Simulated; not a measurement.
Run report: CuAgO2, geometry relaxation (part 1 of 2)

CuAgO2 (C2/m, 4 atoms in the cell), computed with DFT PBE, scalar-relativistic, plane waves, PAW, spin-polarised.

The structure derives from an entry of the Crystallography Open Database.

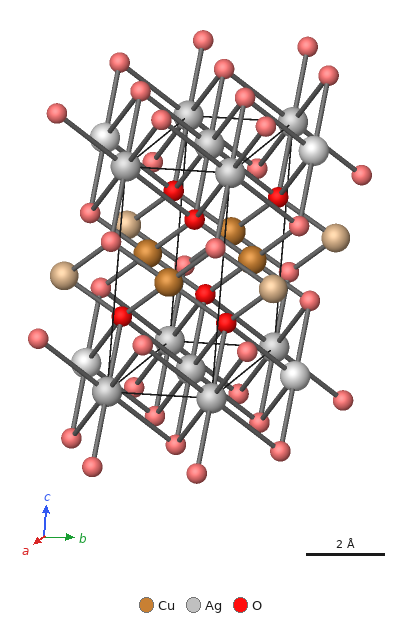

Figure 1. The structure as given in the input (ball-and-stick view of the cell 2 times as large as that of the calculation, set on its symmetry axes, seen slightly off an axis; neighbours outside the cell are drawn fainter). An atom can appear more than once, as a periodic image.

The input
```yaml
crystal:
  lattice:
    - [3.0378005608, -1.4044002593, 0.0]
    - [3.0378005608, 1.4044002593, 0.0]
    - [-1.8135303349, 0.0, 5.5857810314]
  atoms:
    - { symbol: Cu, position: [0.5, 0.5, 0.5], spin: 0.05 }
    - { symbol: Ag, position: [0.0, 0.0, 0.0] }
    - { symbol: O, position: [0.1457, 0.1457, 0.699] }
    - { symbol: O, position: [0.8543, 0.8543, 0.301] }
basis:
  ecutwfc: 420
  ecutrho_ratio: 4
kpoints:
  mp_grid: { grid: [14, 14, 6] }
hamiltonian:
  xc: pbe
scf:
  occupations: { method: gaussian, width: 0.05 }
  lower_state_search: "off"
output:
  forces: true
  stress: true
  eigenvalues: true
  populations: true
magnetization:
  spin_polarized: true
relax:
  f_tol: 0.02
  max_steps: 40
  cell: { stress_tol: 0.2, fix: [volume] }
checkpoint:
  read: start.run
  write: ck
  compress: false
  write_wavefunctions: false
  write_every: 100000
```

Hardware: 4 threads of Arm Neoverse V2, 24 GiB of memory available, shared host.

Run as:
```bash
dft run input.yaml --threads 4 --pin off --max-ram 9216MiB --backend cpu --events-out ev --progress --plain --runs-dir out
```

Output
```
Warning: checkpoint.read: spin seed differs: saved a5efe1cd52e0…, current c91c5fb92d70…; the loaded state replaces the seed-built initial guess (but the starting_ns of a DFT+U solve that opens without the state's occupation matrices), so the run may converge into the producing seed's basin, or, where the symmetry group that follows from this deck's starting moments and starting_ns does not hold the saved magnetisation, lose that magnetisation at its first build. Where atoms have moved since the state was saved, this difference can also decide whether moments are moved with them. A self-consistent run of this deck without the state starts from its starting moments and, under a DFT+U term, its starting_ns
Engine: dft, aarch64-unknown-linux-gnu
Pseudopotentials: kind: paw
Pseudopotential: Cu, paw, valence charge 19, recommended cutoff 420 eV (normal), Cu.paw
Pseudopotential: Ag, paw, valence charge 19, recommended cutoff 420 eV (normal), Ag.paw
Pseudopotential: O, paw, valence charge 6, recommended cutoff 420 eV (normal), O.paw
Functional definition: PBE
  parameter kappa = 0.804
  parameter beta = 0.06672455060314922
  exchange = pbe_x(kappa = kappa, mu = beta*pi^2/3)
  correlation = pbe_c(beta = beta)
Crystal: 4 atoms, lattice volume = 47.661 Å³
Basis set: ecut = 420 eV, 945 PW (Γ), exchange–correlation on 48×48×80 points (8 copies of the dense FFT grid, shifted against one another)
Bands: 31, of which v1, the nominal top of the filled ones, is band 25 counted from 1 (24 counted from 0)
Symmetry: 4 space group operations
Space group: C2/m (ITA 12), of the structure as read, at distance tolerance 3.6e-5 Å
Magnetic group: BNS 12.58 (UNI 65), of the structure as read, at distance tolerance 3.6e-5 Å
k-points: 324 of 1176
Non-local potential: Cu, projectors of the file, l = 0: 3, l = 1: 2, l = 2: 3, l = 3: 1
Non-local potential: Ag, projectors of the file, l = 0: 3, l = 1: 2, l = 2: 2, l = 3: 1
Non-local potential: O, projectors of the file, l = 0: 2, l = 1: 2, l = 2: 1
PAW form: soft (Blöchl's): semilocal exchange-correlation on the pseudo side does not see the compensation charge
PAW one-centre angular grid: Cu, 590 points (default); XC on 64 Gauss nodes
PAW one-centre angular grid: Ag, 590 points (default); XC on 64 Gauss nodes
PAW one-centre angular grid: O, 110 points (default); XC on 64 Gauss nodes
Initial density: read from a saved state, or passed on in memory by an earlier SCF of this step, an earlier step, the calling program or the single point that the run made first
Stability of the state it starts from, as read at its close in the collinear treatment: not read negative (Ritz values of 1 − χ₀K, real part plus size of imaginary part, from 0.39 to 0.54, by its mixing steps under the symmetry group of the SCF that read it); its run was given moments
Starting moments: Σ|m| = 0.05 μB on 1 of 4 sites; this step starts from the density that it was given
Initial wavefunctions: pseudopotential atomic-orbital guess
Functional: x = pbe(κ = 0.804, μ = 0.2195149727645171), c = pbe(β = 0.06672455060314922)
iter 1 solved again at ethr=1.20e-7 eV; its pass at ethr=3.10e-3 eV (dr2=5.98e-5 eV) is discarded
SCF iter   1: F=—  HF=-15346.958111 eV  |F-HF|=—  |Δ(HF+E_count)|=         —  Δρ=5.23e-7 (↑5.23e-7 ↓4.36e-7)  dr2=2.33e-10  dr2_m=2.83e-11  M=-0.000 μB ∫|m|=0.000 μB  β_m=0.30  ethr=1.20e-7  ⟨swp⟩=3.0  Hψ=128980  notcnv=0
eigensolver tolerance schedule: the retry pair's looser diagonalisation over-reported the residual by 256875.55 of it (diagonalisation noise at an unbounded share of the residual, at the tolerance the schedule requests for it); recorded, not acted on — ethr = c·dr2/N_el stays at c = 1.0e-1
preconditioner: auto → Kerker (q_TF=auto, 2.750 Å⁻¹)  [metal: Δε(μ)=0.015 eV  Ē_g=12.018 eV  σ=0.050 eV  W_gap=0.16  n_scr=20 (ndim 8)  ℏωp=31.4 eV  f_vac=0.007  D(μ)=0.93/eV (n_scr^D=2)]
spin=Collinear: Kerker preconditioning applied to the charge; magnetization (m = ρ↑ − ρ↓) channel mixes plain (no charge-response kernel on spin).
SCF iter   2: F=-15346.958111 eV  HF=-15346.958111 eV  |F-HF|=1.58e-10  |Δ(HF+E_count)|=   9.75e-9  Δρ=5.32e-7 (↑4.94e-7 ↓5.32e-7)  dr2=2.75e-10  dr2_m=1.83e-11  M=-0.000 μB ∫|m|=0.000 μB  ethr=1.00e-12  ⟨swp⟩=5.7  Hψ=70556  notcnv=0
WARN: the starting moments were not kept: the SCF closed with an absolute magnetisation of 5.0e-6 μB, where they sum to 0.05 μB in size (1 site). That is at most 0.1 of that sum. Measured as dr2_m measures the in/out step, that magnetisation stands 9.9e-12 eV from none, at or under the dr2_threshold of 1.0e-7 eV: it is no larger than a step whose dr2_m would equal this threshold. The system may hold no moment; this SCF shows only that its start led to no more than that. This SCF took its magnetisation from a saved state (the deck's checkpoint.read, a session's seed or a resume), or from the single point or search that the run made first, and not from the starting moments. Where the run's atoms have moved since that state, how it is taken is a key of its own (checkpoint.density_extrapolation: follow_atoms, where typed, takes the whole of its magnetisation to them with its atoms, but for some exceptions; the density_extrapolation keyword of a session's seed is the same key). To be rid of a resumed run's state, run its deck in a fresh run directory. To be rid of the state of a single point that the run made first, give starting moments in the input or, where a deck that gives them still makes one, type scf.lower_state_search: off. To try another start, run it without that state.
SCF 1 converged in 2 iterations: F = -15346.958111 eV  dr2 = 2.75e-10
  greatest PAW one-centre occupation: 1.000 electrons in one spin orbital (limit 2), on the Ag atom at site 1 (counted from 0), in its partial waves of l = 0
relax step   1: F+E_penalty+E_count = -15346.95811081 eV  Δ(F+E_penalty+E_count) = +0.000e0 eV  max|allowed force component| = 3.693e-1 eV/Å  Δτ_max = 0.0000 Å  P = +3.485 GPa  Ω = 47.661 Å³  fix = [volume]  reactions: volume +3.485 GPa  (2 SCF iters, dr2 threshold 1.00e-7 eV, accepted)
Initial density: handed on by an earlier stage of this run
Initial wavefunctions: those handed on with the density
iter 1 solved again at ethr=4.13e-5 eV; its pass at ethr=3.10e-3 eV (dr2=2.07e-2 eV) is discarded
SCF iter   1: F=—  HF=-15346.974597 eV  |F-HF|=—  |Δ(HF+E_count)|=         —  Δρ=3.64e-3 (↑3.64e-3 ↓3.64e-3)  dr2=2.04e-2  dr2_m=1.01e-7  M=0.000 μB ∫|m|=0.000 μB  β_m=0.30  ethr=4.13e-5  ⟨swp⟩=1.0  Hψ=92822  notcnv=0
preconditioner: auto → Kerker (q_TF=auto, 2.750 Å⁻¹)  [metal: Δε(μ)=0.008 eV  Ē_g=12.031 eV  σ=0.050 eV  W_gap=0.08  n_scr=20 (ndim 8)  ℏωp=31.4 eV  f_vac=0.008  D(μ)=1.18/eV (n_scr^D=4)]
spin=Collinear: Kerker preconditioning applied to the charge; magnetization (m = ρ↑ − ρ↓) channel mixes plain (no charge-response kernel on spin).
SCF iter   2: F=—  HF=-15346.972736 eV  |F-HF|=—  |Δ(HF+E_count)|=   1.86e-3  Δρ=1.82e-3 (↑1.82e-3 ↓1.82e-3)  dr2=2.71e-3  dr2_m=5.05e-8  M=0.000 μB ∫|m|=0.000 μB  β_m=0.29  ethr=4.09e-5  ⟨swp⟩=2.3  Hψ=25825  notcnv=0
SCF iter   3: F=—  HF=-15346.972194 eV  |F-HF|=—  |Δ(HF+E_count)|=   5.42e-4  Δρ=1.23e-3 (↑1.23e-3 ↓1.23e-3)  dr2=2.26e-3  dr2_m=2.74e-8  M=0.000 μB ∫|m|=0.000 μB  β_m=0.34  ethr=5.43e-6  ⟨swp⟩=2.0  Hψ=28852  notcnv=0
SCF iter   4: F=—  HF=-15346.971861 eV  |F-HF|=—  |Δ(HF+E_count)|=   3.34e-4  Δρ=3.92e-4 (↑3.92e-4 ↓3.91e-4)  dr2=2.45e-4  dr2_m=2.66e-9  M=0.000 μB ∫|m|=0.000 μB  β_m=0.52  ethr=4.51e-6  ⟨swp⟩=1.0  Hψ=20088  notcnv=0
SCF iter   5: F=—  HF=-15346.971837 eV  |F-HF|=—  |Δ(HF+E_count)|=   2.32e-5  Δρ=1.73e-4 (↑1.73e-4 ↓1.73e-4)  dr2=5.69e-5  dr2_m=1.81e-11  M=0.000 μB ∫|m|=0.000 μB  β_m=0.76  ethr=4.91e-7  ⟨swp⟩=2.5  Hψ=31743  notcnv=0
SCF iter   6: F=—  HF=-15346.971826 eV  |F-HF|=—  |Δ(HF+E_count)|=   1.18e-5  Δρ=5.25e-5 (↑5.25e-5 ↓5.25e-5)  dr2=1.17e-5  dr2_m=5.23e-12  M=0.000 μB ∫|m|=0.000 μB  β_m=0.82  ethr=1.14e-7  ⟨swp⟩=2.5  Hψ=30863  notcnv=0
SCF iter   7: F=—  HF=-15346.971826 eV  |F-HF|=—  |Δ(HF+E_count)|=   4.44e-7  Δρ=8.42e-5 (↑8.42e-5 ↓8.42e-5)  dr2=1.38e-5  dr2_m=9.96e-13  M=0.000 μB ∫|m|=0.000 μB  β_m=0.82  ethr=2.34e-8  ⟨swp⟩=1.0  Hψ=20092  notcnv=0
SCF iter   8: F=-15346.971824 eV  HF=-15346.971825 eV  |F-HF|=3.35e-7  |Δ(HF+E_count)|=   1.24e-6  Δρ=1.18e-5 (↑1.18e-5 ↓1.18e-5)  dr2=2.99e-7  dr2_m=1.96e-13  M=-0.000 μB ∫|m|=0.000 μB  ethr=8.00e-10  ⟨swp⟩=3.0  Hψ=71977  notcnv=0
the starting moments were not kept: the SCF closed with an absolute magnetisation of 1.0e-7 μB, where they sum to 0.05 μB in size (1 site). That is at most 0.1 of that sum. Measured as dr2_m measures the in/out step, that magnetisation stands 8.2e-15 eV from none, at or under the dr2_threshold of 4.0e-7 eV: it is no larger than a step whose dr2_m would equal this threshold.
SCF 2 converged in 8 iterations: F = -15346.971824 eV  dr2 = 2.99e-7
relax step   2: F+E_penalty+E_count = -15346.97182450 eV  Δ(F+E_penalty+E_count) = -1.371e-2 eV  max|allowed force component| = 2.359e-1 eV/Å  Δτ_max = 0.0249 Å  P = +3.763 GPa  Ω = 47.661 Å³  fix = [volume]  reactions: volume +3.763 GPa  (8 SCF iters, dr2 threshold 4.00e-7 eV, accepted)
Basis set: ecut = 420 eV, 943 PW (Γ), exchange–correlation on 48×48×80 points (8 copies of the dense FFT grid, shifted against one another)
iter 1 solved again at ethr=1.79e-4 eV; its pass at ethr=3.10e-3 eV (dr2=8.97e-2 eV) is discarded
SCF iter   1: F=—  HF=-15346.992043 eV  |F-HF|=—  |Δ(HF+E_count)|=         —  Δρ=7.46e-3 (↑7.46e-3 ↓7.45e-3)  dr2=8.88e-2  dr2_m=1.63e-7  M=0.000 μB ∫|m|=0.000 μB  β_m=0.30  ethr=1.79e-4  ⟨swp⟩=1.0  Hψ=94124  notcnv=0
preconditioner: auto → Kerker (q_TF=auto, 2.750 Å⁻¹)  [metal: Δε(μ)=0.002 eV  Ē_g=12.053 eV  σ=0.050 eV  W_gap=0.02  n_scr=20 (ndim 8)  ℏωp=31.4 eV  f_vac=0.010  D(μ)=1.43/eV (n_scr^D=8)]
spin=Collinear: Kerker preconditioning applied to the charge; magnetization (m = ρ↑ − ρ↓) channel mixes plain (no charge-response kernel on spin).
SCF iter   2: F=—  HF=-15346.984560 eV  |F-HF|=—  |Δ(HF+E_count)|=   7.48e-3  Δρ=3.77e-3 (↑3.77e-3 ↓3.77e-3)  dr2=1.11e-2  dr2_m=8.13e-8  M=0.000 μB ∫|m|=0.000 μB  β_m=0.29  ethr=1.78e-4  ⟨swp⟩=2.0  Hψ=25170  notcnv=0
SCF iter   3: F=—  HF=-15346.982270 eV  |F-HF|=—  |Δ(HF+E_count)|=   2.29e-3  Δρ=2.47e-3 (↑2.47e-3 ↓2.47e-3)  dr2=8.64e-3  dr2_m=4.70e-8  M=0.000 μB ∫|m|=0.000 μB  β_m=0.33  ethr=2.23e-5  ⟨swp⟩=2.0  Hψ=30922  notcnv=0  defer=6
SCF iter   4: F=—  HF=-15346.981124 eV  |F-HF|=—  |Δ(HF+E_count)|=   1.15e-3  Δρ=9.48e-4 (↑9.48e-4 ↓9.46e-4)  dr2=1.29e-3  dr2_m=9.65e-9  M=0.000 μB ∫|m|=0.000 μB  β_m=0.47  ethr=1.73e-5  ⟨swp⟩=1.0  Hψ=20738  notcnv=0  defer=6
SCF iter   5: F=—  HF=-15346.980966 eV  |F-HF|=—  |Δ(HF+E_count)|=   1.58e-4  Δρ=3.46e-4 (↑3.46e-4 ↓3.46e-4)  dr2=2.09e-4  dr2_m=1.23e-10  M=0.000 μB ∫|m|=0.000 μB  β_m=0.74  ethr=2.57e-6  ⟨swp⟩=2.5  Hψ=30992  notcnv=0  defer=6
SCF iter   6: F=—  HF=-15346.980931 eV  |F-HF|=—  |Δ(HF+E_count)|=   3.41e-5  Δρ=1.16e-4 (↑1.16e-4 ↓1.16e-4)  dr2=5.92e-5  dr2_m=6.15e-12  M=0.000 μB ∫|m|=0.000 μB  β_m=0.78  ethr=4.18e-7  ⟨swp⟩=2.1  Hψ=28268  notcnv=0  defer=6
SCF iter   7: F=—  HF=-15346.980927 eV  |F-HF|=—  |Δ(HF+E_count)|=   3.92e-6  Δρ=1.42e-4 (↑1.42e-4 ↓1.42e-4)  dr2=4.23e-5  dr2_m=2.12e-12  M=0.000 μB ∫|m|=0.000 μB  β_m=0.89  ethr=1.18e-7  ⟨swp⟩=1.0  Hψ=19872  notcnv=0  defer=6
SCF iter   8: F=—  HF=-15346.980925 eV  |F-HF|=—  |Δ(HF+E_count)|=   2.74e-6  Δρ=5.09e-5 (↑5.09e-5 ↓5.09e-5)  dr2=4.82e-6  dr2_m=1.07e-13  M=0.000 μB ∫|m|=0.000 μB  β_m=0.74  ethr=8.47e-8  ⟨swp⟩=1.0  Hψ=19904  notcnv=0  defer=6
iter 9 did not close the SCF: its close was put off until two iterations running show no level that it waits for move by more than its bar (scf_convergence_deferred on its scf_iter line)
SCF iter   9: F=-15346.980924 eV  HF=-15346.980924 eV  |F-HF|=2.65e-8  |Δ(HF+E_count)|=   8.71e-7  Δρ=1.39e-5 (↑1.39e-5 ↓1.39e-5)  dr2=2.71e-7  dr2_m=1.96e-14  M=-0.000 μB ∫|m|=0.000 μB  β_m=0.87  ethr=8.00e-10  ⟨swp⟩=3.5  Hψ=78028  notcnv=0
iter 10 did not close the SCF: its close was put off until two iterations running show no level that it waits for move by more than its bar (scf_convergence_deferred on its scf_iter line)
SCF iter  10: F=-15346.980924 eV  HF=-15346.980924 eV  |F-HF|=5.72e-8  |Δ(HF+E_count)|=   9.83e-8  Δρ=6.82e-6 (↑6.81e-6 ↓6.82e-6)  dr2=8.79e-8  dr2_m=1.71e-15  M=-0.000 μB ∫|m|=0.000 μB  β_m=0.93  ethr=5.41e-10  ⟨swp⟩=2.0  Hψ=67764  notcnv=0
SCF iter  11: F=-15346.980924 eV  HF=-15346.980924 eV  |F-HF|=1.99e-8  |Δ(HF+E_count)|=   3.75e-9  Δρ=3.93e-6 (↑3.93e-6 ↓3.93e-6)  dr2=2.45e-8  dr2_m=3.04e-16  M=-0.000 μB ∫|m|=0.000 μB  ethr=1.76e-10  ⟨swp⟩=2.0  Hψ=61845  notcnv=0
the starting moments were not kept: the SCF closed with an absolute magnetisation of 2.1e-8 μB, where they sum to 0.05 μB in size (1 site). That is at most 0.1 of that sum. Measured as dr2_m measures the in/out step, that magnetisation stands 5.1e-16 eV from none, at or under the dr2_threshold of 4.0e-7 eV: it is no larger than a step whose dr2_m would equal this threshold.
SCF 3 converged in 11 iterations: F = -15346.980924 eV  dr2 = 2.45e-8
relax step   3: F+E_penalty+E_count = -15346.98092396 eV  Δ(F+E_penalty+E_count) = -9.099e-3 eV  max|allowed force component| = 3.170e-2 eV/Å  Δτ_max = 0.0466 Å  P = +4.498 GPa  Ω = 47.661 Å³  energy of the carried Pulay correction = -2.838e-17 eV  fix = [volume]  reactions: volume +4.498 GPa  (11 SCF iters, dr2 threshold 4.00e-7 eV, accepted)
iter 1 solved again at ethr=3.02e-6 eV; its pass at ethr=3.10e-3 eV (dr2=1.51e-3 eV) is discarded
```
